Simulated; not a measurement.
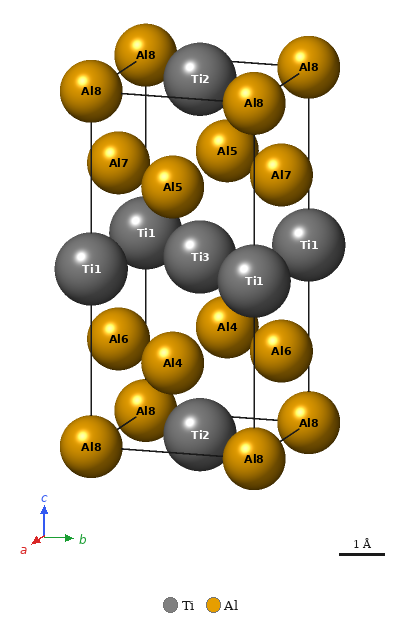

Fig. 1: The structure as given in the input (spheres-only view of the cell of the calculation, seen slightly off an axis; atoms are numbered from 1 in the order of the input). An atom can appear more than once, as a periodic image.

Optical-spectrum calculation, with input and output: Ti$_{3}$Al$_{5}$

The run: optical-spectrum calculation of Ti$_{3}$Al$_{5}$ (8 atoms in the cell). Method and program: DFT PBEsol, scalar-relativistic, plane waves, PAW, no spin polarisation.

The structure derives from a Materials Project entry. It belongs to a series of runs on one base structure; here: independent-particle dielectric function. Figures and captions count atoms from 1; the log counts them from 0 in places.

The program's output:
```
Warning: checkpoint.read: basis.xc_grid differs: saved 2, current 1 (points along each axis for each point of the dense box; where the key is left out runs that use forces, runs that use the stress, dielectric runs by a finite field, finite-displacement phonons, runs of phonons.displacement_patterns under a GGA or a meta-GGA, phonons by method: dfpt, dielectric runs by the response, runs on support functions, runs on PAW files under a meta-GGA or a hybrid on one, runs at kind: all_electron or under a hybrid on a GGA, runs under a text's formulas of a gradient, and runs on PAW files that evaluate rPW86 or Becke's exchange or LYP's correlation can take a finer level, which can go by the root key accuracy; a number is taken as typed: the saved number, typed, holds this deck to the state's level, where the deck is accepted there); the SCF iterates at this deck's level from the saved density; a trajectory continued from that state goes on on another energy surface; basis.xc_grid: 2, typed and accepted, keeps it on the saved one
scf.n_extra_bands = 32 over 26 filled bands (N_el = 51.0): the run solves 58 bands
Engine: dft, aarch64-unknown-linux-gnu
Pseudopotentials: kind: paw
Pseudopotential: Ti, paw, valence charge 12, recommended cutoff 420 eV (normal), Ti.paw
Pseudopotential: Al, paw, valence charge 3, recommended cutoff 420 eV (normal), Al.paw
Functional definition: PBEsol
  exchange = pbesol_x
  correlation = pbesol_c
Crystal: 8 atoms, lattice volume = 125.309 Å³
Basis set: ecut = 420 eV, 2467 PW (Γ)
Bands: 58, of which v1, the nominal top of the filled ones, is band 26 counted from 1 (25 counted from 0)
Symmetry: 16 space group operations
Space group: P4/mmm (ITA 123), of the structure as read, at distance tolerance 5.0e-5 Å
k-points: 63 of 400
Non-local potential: Ti, projectors of the file, l = 0: 3, l = 1: 2, l = 2: 3, l = 3: 1
Non-local potential: Al, projectors of the file, l = 0: 2, l = 1: 2, l = 2: 1
PAW form: soft (Blöchl's): semilocal exchange-correlation on the pseudo side does not see the compensation charge
PAW frozen core: Ti, regenerated for the run's functional, and the local potential with it (the file was generated under x = pbe(κ = 0.804, μ = 0.2195149727645171), c = pbe(β = 0.06672455060314922))
PAW frozen core: Al, regenerated for the run's functional, and the local potential with it (the file was generated under x = pbe(κ = 0.804, μ = 0.2195149727645171), c = pbe(β = 0.06672455060314922))
PAW one-centre angular grid: Ti, 590 points (default); XC on 64 Gauss nodes
PAW one-centre angular grid: Al, 110 points (default); XC on 64 Gauss nodes
Initial density: read from a saved state, or passed on in memory by an earlier SCF of this step, an earlier step, the calling program or the single point that the run made first
Initial wavefunctions: pseudopotential atomic-orbital guess
Functional: x = pbesol(κ = 0.804, μ = 0.12345679012345678), c = pbesol(β = 0.046)
iter 1 solved again at ethr=1.00e-6 eV; its pass at ethr=3.10e-3 eV (dr2=5.12e-4 eV) is discarded
SCF iter   1: F=—  HF=-10047.861153 eV  |F-HF|=—  |Δ(HF+E_count)|=         —  Δρ=1.90e-6  dr2=4.06e-9  ethr=1.00e-6  ⟨swp⟩=5.5  Hψ=25934  notcnv=0  defer=1
eigensolver tolerance schedule: the retry pair's looser diagonalisation over-reported the residual by 125913.46 of it (diagonalisation noise at an unbounded share of the residual, at the tolerance the schedule requests for it); recorded, not acted on — ethr = c·dr2/N_el stays at c = 1.0e-1
preconditioner: auto → Kerker (q_TF=auto, 2.349 Å⁻¹)  [metal: Δε(μ)=0.018 eV  Ē_g=9.360 eV  σ=0.150 eV  W_gap=0.03  n_scr=30 (ndim 8)  ℏωp=17.2 eV  f_vac=0.000  D(μ)=5.22/eV (n_scr^D=46)]
SCF iter   2: F=—  HF=-10047.861154 eV  |F-HF|=—  |Δ(HF+E_count)|=   1.21e-6  Δρ=1.12e-6  dr2=1.70e-9  ethr=7.97e-12  ⟨swp⟩=2.6  Hψ=5650  notcnv=0
SCF iter   3: F=—  HF=-10047.861154 eV  |F-HF|=—  |Δ(HF+E_count)|=  1.58e-10  Δρ=4.37e-7  dr2=2.44e-10  ethr=3.32e-12  ⟨swp⟩=1.6  Hψ=4219  notcnv=0
SCF iter   4: F=—  HF=-10047.861154 eV  |F-HF|=—  |Δ(HF+E_count)|=  6.91e-11  Δρ=2.69e-7  dr2=4.48e-11  ethr=1.00e-12  ⟨swp⟩=1.0  Hψ=3418  notcnv=0
iter 5 did not close the SCF: its close was put off for the readings that it lacked (scf_convergence_deferred on its scf_iter line)
SCF iter   5: F=-10047.861154 eV  HF=-10047.861154 eV  |F-HF|=3.64e-12  |Δ(HF+E_count)|=  1.46e-11  Δρ=5.34e-8  dr2=1.58e-12  ethr=1.00e-12  ⟨swp⟩=1.0  Hψ=3373  notcnv=0
iter 6 did not close the SCF: its close was put off for the readings that it lacked (scf_convergence_deferred on its scf_iter line)
SCF iter   6: F=-10047.861154 eV  HF=-10047.861154 eV  |F-HF|=0.00e0  |Δ(HF+E_count)|=    0.00e0  Δρ=4.38e-9  dr2=2.10e-14  ethr=1.00e-12  ⟨swp⟩=1.0  Hψ=3373  notcnv=0
iter 7 did not close the SCF: its close was put off for the readings that it lacked (scf_convergence_deferred on its scf_iter line)
SCF iter   7: F=-10047.861154 eV  HF=-10047.861154 eV  |F-HF|=0.00e0  |Δ(HF+E_count)|=    0.00e0  Δρ=1.53e-9  dr2=1.79e-15  ethr=1.00e-12  ⟨swp⟩=1.0  Hψ=3373  notcnv=0
iter 8 did not close the SCF: its close was put off for the readings that it lacked (scf_convergence_deferred on its scf_iter line)
SCF iter   8: F=-10047.861154 eV  HF=-10047.861154 eV  |F-HF|=0.00e0  |Δ(HF+E_count)|=  1.82e-12  Δρ=2.09e-10  dr2=2.31e-17  ethr=1.00e-12  ⟨swp⟩=1.0  Hψ=3373  notcnv=0
SCF iter   9: F=-10047.861154 eV  HF=-10047.861154 eV  |F-HF|=0.00e0  |Δ(HF+E_count)|=    0.00e0  Δρ=5.86e-11  dr2=2.41e-18  ethr=1.00e-12  ⟨swp⟩=6.3  Hψ=12377  notcnv=0
SCF 1 converged in 9 iterations: F = -10047.861154 eV  dr2 = 2.41e-18
  greatest PAW one-centre occupation: 0.999 electrons in one spin orbital (limit 2), on the Ti atom at site 0 (counted from 0), in its partial waves of l = 0
```

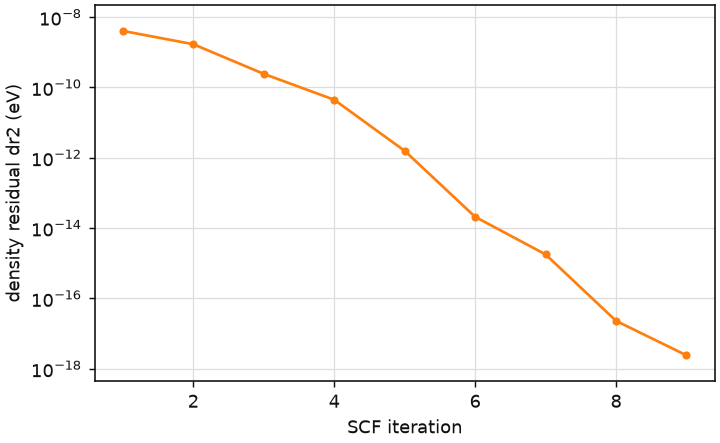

Fig. 2: Convergence of the self-consistent field: density residual dr2 against the SCF iteration. The residual falls at every step.

```
NSCF: frozen V_eff on 225 k-points
Optics k sum: 0 of 225 k-points
Optics k sum: 12 of 225 k-points
Optics k sum: 23 of 225 k-points
Optics k sum: 34 of 225 k-points
Optics k sum: 45 of 225 k-points
Optics k sum: 57 of 225 k-points
Optics k sum: 68 of 225 k-points
Optics k sum: 79 of 225 k-points
Optics k sum: 90 of 225 k-points
Optics k sum: 102 of 225 k-points
Optics k sum: 113 of 225 k-points
Optics k sum: 124 of 225 k-points
Optics k sum: 135 of 225 k-points
Optics k sum: 147 of 225 k-points
Optics k sum: 158 of 225 k-points
Optics k sum: 169 of 225 k-points
Optics k sum: 180 of 225 k-points
Optics k sum: 192 of 225 k-points
Optics k sum: 203 of 225 k-points
Optics k sum: 214 of 225 k-points
Optics k sum: 225 of 225 k-points
Optics k sum: 0 of 225 k-points
Optics k sum: 12 of 225 k-points
Optics k sum: 23 of 225 k-points
Optics k sum: 34 of 225 k-points
Optics k sum: 45 of 225 k-points
Optics k sum: 57 of 225 k-points
Optics k sum: 68 of 225 k-points
Optics k sum: 79 of 225 k-points
Optics k sum: 90 of 225 k-points
Optics k sum: 102 of 225 k-points
Optics k sum: 113 of 225 k-points
Optics k sum: 124 of 225 k-points
Optics k sum: 135 of 225 k-points
Optics k sum: 147 of 225 k-points
Optics k sum: 158 of 225 k-points
Optics k sum: 169 of 225 k-points
Optics k sum: 180 of 225 k-points
Optics k sum: 192 of 225 k-points
Optics k sum: 203 of 225 k-points
Optics k sum: 214 of 225 k-points
Optics k sum: 225 of 225 k-points
SCF converged after 9 iterations
Free energy (F): -10047.861154 eV
Harris-Foulkes:  -10047.861154 eV  (|F-HF|=0.00e0)
Internal energy: -10047.475689 eV  (E = F + TS)
E sigma→0 (E₀):  -10047.668421 eV
Entropy (-TS):   -0.385466 eV (-48.183 meV/atom)
Fermi energy:    10.603198 eV
--- Per-component energies (eV) ---
  E_band       = -471.642838
  E_kinetic    = 940.338487
  E_local      = -3673.420787  (includes V_loc(G=0)·N_el)
  E_nonlocal   = 83.234188
  E_hartree    = 1613.179288
  E_xc         = -490.727111
  E_vxc        = -515.013339  (∫ρ·V_xc dr)
  E_paw        = -5343.935729  (= ΣΔE_a)
  E_vpaw       = -533.140307  (= ΣTr[D̂ρ^β])
  E_aug_tail   = 0.000345  (compensation charges beyond the density's cutoff)
  E_ewald      = -3176.658217
  E_core_change = 0.513848  (= ΣΔE_core)
  E_smearing   = -0.385466  (= −TS)
  E_closure    = 0.000000  (closes the sum)
  Σ components = -10047.861154   (vs F -10047.861154, Δ=0.00e0)
--- Band table (eV; the first three rows and the last of 63) ---
  k-point 0: bands = ["-45.8418", "-45.7239", "-45.3964", "-22.2578", "-22.2462", "-22.2462", "-22.2380", "-22.2030", "-22.2030", "-21.8623", "-21.6332", "-21.6332", "0.6960", "2.3916", "4.0556", "7.5234", "8.2400", "8.5832", "8.5832", "8.6640", "9.0213", "9.6086", "9.6086", "9.7549", "10.3925", "10.7677", "10.7677", "11.2633", "11.6102", "12.6394", "12.7804", "12.8016", "12.8016", "13.2656", "13.2656", "14.1871", "14.5842", "14.7434", "14.7434", "15.2268", "15.3206", "15.3961", "16.5909", "18.1123", "18.5842", "18.5842", "18.7090", "18.9471", "19.4153", "19.4999", "19.9520", "19.9520", "19.9946", "19.9946", "20.9085", "22.1537", "22.1537", "22.7589"]
  k-point 1: bands = ["-45.8418", "-45.7239", "-45.3964", "-22.2566", "-22.2462", "-22.2462", "-22.2392", "-22.2030", "-22.2030", "-21.8623", "-21.6332", "-21.6332", "0.8075", "2.0070", "4.6592", "7.2948", "7.5548", "8.5921", "8.6119", "8.6119", "9.4992", "9.4992", "9.6592", "9.7562", "10.5343", "10.9729", "10.9729", "11.2602", "11.2787", "12.7432", "12.7432", "12.8886", "12.9016", "12.9016", "12.9469", "14.1867", "14.7175", "14.8364", "15.2268", "15.3541", "15.3541", "15.6686", "16.7944", "17.9172", "17.9172", "18.2130", "18.3035", "18.8069", "19.0972", "19.3973", "19.5045", "19.5045", "20.8374", "20.8374", "21.0829", "22.0009", "22.0009", "23.2585"]
  k-point 2: bands = ["-45.8418", "-45.7239", "-45.3964", "-22.2553", "-22.2462", "-22.2462", "-22.2405", "-22.2030", "-22.2030", "-21.8623", "-21.6332", "-21.6332", "0.9840", "1.6412", "5.5424", "6.2801", "7.5899", "8.5184", "8.6450", "8.6450", "9.4006", "9.4006", "9.7575", "10.1586", "10.5156", "10.9695", "11.2107", "11.2107", "11.2571", "12.4549", "12.4549", "12.8166", "12.8166", "13.0456", "13.7126", "13.7539", "14.1898", "14.9423", "15.2268", "16.1847", "16.2503", "16.2503", "16.8954", "16.8954", "16.8975", "17.6321", "18.4917", "18.5465", "18.9668", "19.2327", "20.0587", "20.0587", "20.1035", "20.1035", "21.2392", "23.3270", "23.3270", "23.7162"]
  k-point 62: bands = ["-45.8399", "-45.7026", "-45.4144", "-22.2864", "-22.2864", "-22.2661", "-22.2661", "-22.2363", "-22.2360", "-21.8730", "-21.5843", "-21.5843", "4.6244", "5.3442", "5.3442", "6.0280", "6.0280", "6.0772", "6.4657", "6.6186", "8.1514", "8.1514", "9.5150", "9.5150", "9.5484", "9.7872", "10.0942", "11.9266", "11.9826", "12.2177", "12.4028", "12.5875", "12.8380", "12.9733", "13.2651", "13.2651", "13.9451", "14.2283", "14.2283", "14.2735", "14.2735", "16.0064", "16.5273", "19.0367", "19.0367", "19.6817", "19.9076", "19.9076", "21.8495", "22.1360", "22.4679", "23.2294", "23.2294", "23.9291", "23.9422", "23.9581", "24.0695", "24.3764"]
```

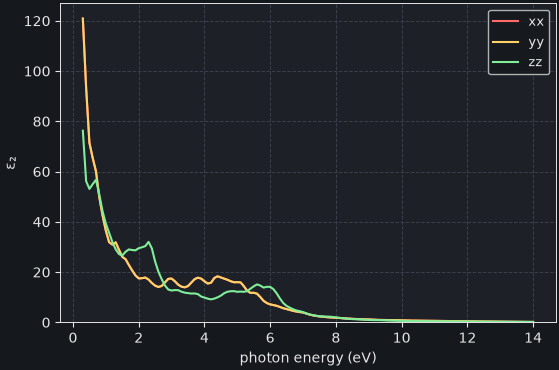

Fig. 3: Imaginary part of the dielectric function from interband transitions of independent particles. Its largest value, about 110 on average over the axes, is at 0.3 eV.

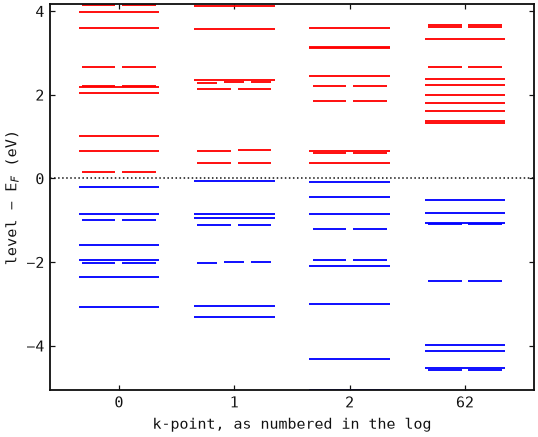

Fig. 4: Kohn–Sham levels near the Fermi level (dotted) at the few k-points that the log prints; levels within 0.02 eV of each other stand side by side. The system is metallic on the full mesh.

The run was set up as follows.

Input file:
```yaml
crystal:
  lattice:
    - [3.8946844131, 0.0, 0.0]
    - [0.0, 3.8946844131, 0.0]
    - [0.0, 0.0, 8.2610958237]
  atoms:
    - { symbol: Ti, position: [0.0, 0.0, 0.5] }
    - { symbol: Ti, position: [0.5, 0.5, 0.0] }
    - { symbol: Ti, position: [0.5, 0.5, 0.5] }
    - { symbol: Al, position: [0.0, 0.5, 0.2522764692] }
    - { symbol: Al, position: [0.0, 0.5, 0.7477235308] }
    - { symbol: Al, position: [0.5, 0.0, 0.2522764692] }
    - { symbol: Al, position: [0.5, 0.0, 0.7477235308] }
    - { symbol: Al, position: [0.0, 0.0, 0.0] }
basis:
  ecutwfc: 420
kpoints:
  mp_grid: { grid: [10, 10, 4] }
hamiltonian:
  xc: pbesol
scf:
  occupations: { method: fermi_dirac, width: 0.15 }
  n_extra_bands: 32
output:
  eigenvalues: true
  optics: { e_range: [0, 14], sigma: 0.1, nscf_kmesh: { grid: [16, 16, 8] } }
checkpoint:
  read: start.run
  write: ck
  compress: false
  write_wavefunctions: false
  write_every: 100000
```

Launch command:
```bash
dft run input.yaml --threads 2 --pin off --max-ram 6144MiB --backend cpu --events-out ev --progress --plain --runs-dir out
```

Summary:

```csv
quantity,value
outcome,converged
space group (tolerance 0.01 Å),P4/mmm (123)
electrons treated,51
free energy,−10047.8612 eV
Fermi energy,10.603 eV
gap on the k-point mesh,none (metallic)
hardware,"2 threads of Arm Neoverse V2, 24 GiB of memory available, shared host"
wall time,4.6 min (CPU time 8.2 min)
peak memory,4.3 GiB
```

Remarks:

Results for this metal are sensitive to the k-point mesh. The program warns: the optical spectrum is taken on partly filled bands.
